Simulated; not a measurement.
# MoSe₂ and MoTe₂: how the bands change down the column

MoSe₂ and MoTe₂ in single layers of one structure, both calculated with the RPBE functional and spin–orbit coupling. They differ in one element alone, Se and Te, which stand in one column of the periodic table. Each panel has its zero at its own valence-band top.

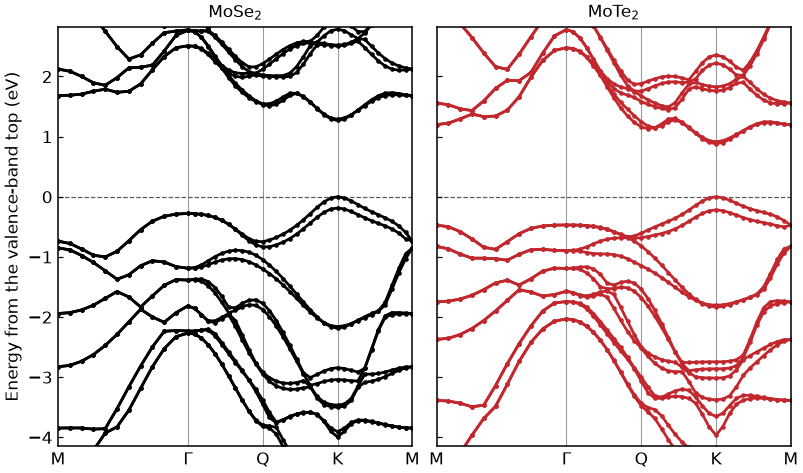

| compound | a (Å) | gap on the path (eV) | kind | valence top | conduction bottom |
| --- | --- | --- | --- | --- | --- |
| MoSe₂ | 3.35 | 1.27 | direct | K | K |
| MoTe₂ | 3.59 | 0.88 | direct | K | K |

From MoSe₂ to MoTe₂ the gap falls, from 1.27 to 0.88 eV. Both gaps are direct on this path. Spin–orbit coupling is included.

Measured cost of the runs behind these results (SCF, fields at the nuclei and bands, RPBE, spin-orbit, 3 atoms, k-mesh 12×12×1, cutoff 420 eV), all on 4 threads of Arm Neoverse V2, shared host:

| formula | wall time |
| --- | --- |
| MoSe2 | 43 s |
| Te2Mo | 56 s |
